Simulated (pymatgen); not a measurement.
# Diffraction lines of CrSe₂

CrSe₂ in the trigonal space group P3̄m1, a = 3.528 Å and c = 5.773 Å (computed by DFT). This is a computed pattern, not a measured one: kinematic X-ray intensities for Cu Kα₁ radiation (1.5406 Å) from 5° to 45°, with the atoms at rest and neutral spherical atoms. Lines under 1 % of the strongest are left out.

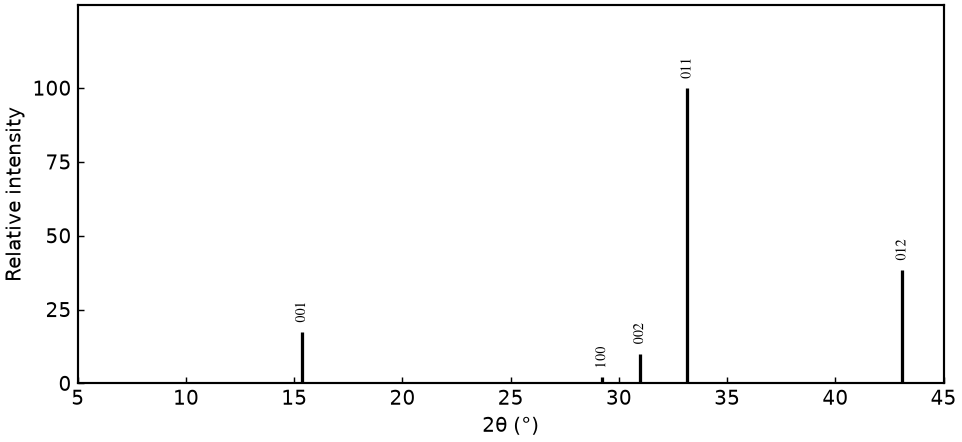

(011) dominates at 2θ = 33.15° (d = 2.700 Å). The next strongest, (012) at 43.08°, reaches 38 % of it. The lines (001) and (002) are orders of reflection by the same planes, stacked along the long c axis. The first line, (001) at 15.34°, comes from the widest-spaced planes that reflect noticeably, 5.773 Å apart.

Run time: 1.3 s on 1 thread of Arm Neoverse V2, shared host (pymatgen, X-ray powder pattern, CrSe2).
